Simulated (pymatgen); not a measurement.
# Indexing a cubic powder pattern

A cubic substance gives the powder pattern below with Cu Kα₁ radiation (1.5406 Å). The first six lines stand at 2θ = 28.34°, 32.83°, 47.12°, 55.90°, 58.62° and 68.84°. What is the lattice, and how long is the edge of its cell?

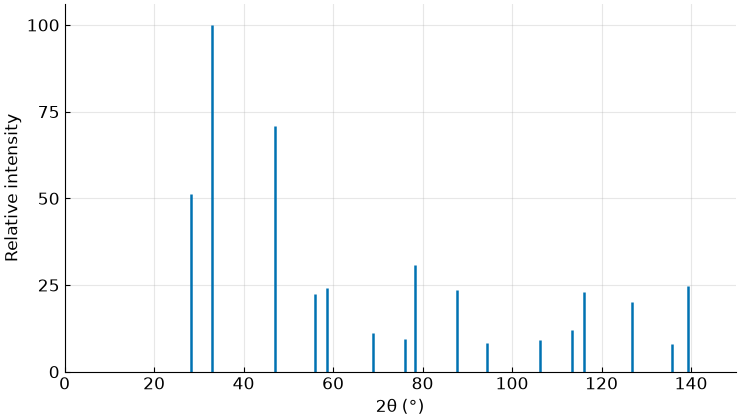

## Working

For a cubic cell sin² θ = λ²(h² + k² + l²)/(4a²), so the values of sin² θ stand to each other as sums of three squares. Divided by the first they become whole only when multiplied by 3:

| 2θ (°) | sin² θ | ratio to the first | × 3 | hkl | a (Å) |
| --- | --- | --- | --- | --- | --- |
| 28.34 | 0.05993 | 1.000 | 3 | 111 | 5.450 |
| 32.83 | 0.07986 | 1.333 | 4 | 200 | 5.452 |
| 47.12 | 0.15977 | 2.666 | 8 | 220 | 5.451 |
| 55.90 | 0.21968 | 3.666 | 11 | 311 | 5.451 |
| 58.62 | 0.23964 | 3.999 | 12 | 222 | 5.451 |
| 68.84 | 0.31951 | 5.332 | 16 | 400 | 5.451 |

The sums 3, 4, 8, 11, 12, 16 belong to indices that are all even or all odd ((111), (200), (220), (311), (222), (400)), which marks a face-centred lattice. Each line then gives a = λ√(h² + k² + l²)/(2 sin θ); the mean is 5.451 Å. The pattern is a simulation for MgSe, whose cell in it measures 5.451 Å. Lines under 1 % of the strongest are left out.

Measured cost: 1.9 s on 1 thread of Arm Neoverse N1, shared host (pymatgen, X-ray powder pattern, MgSe).
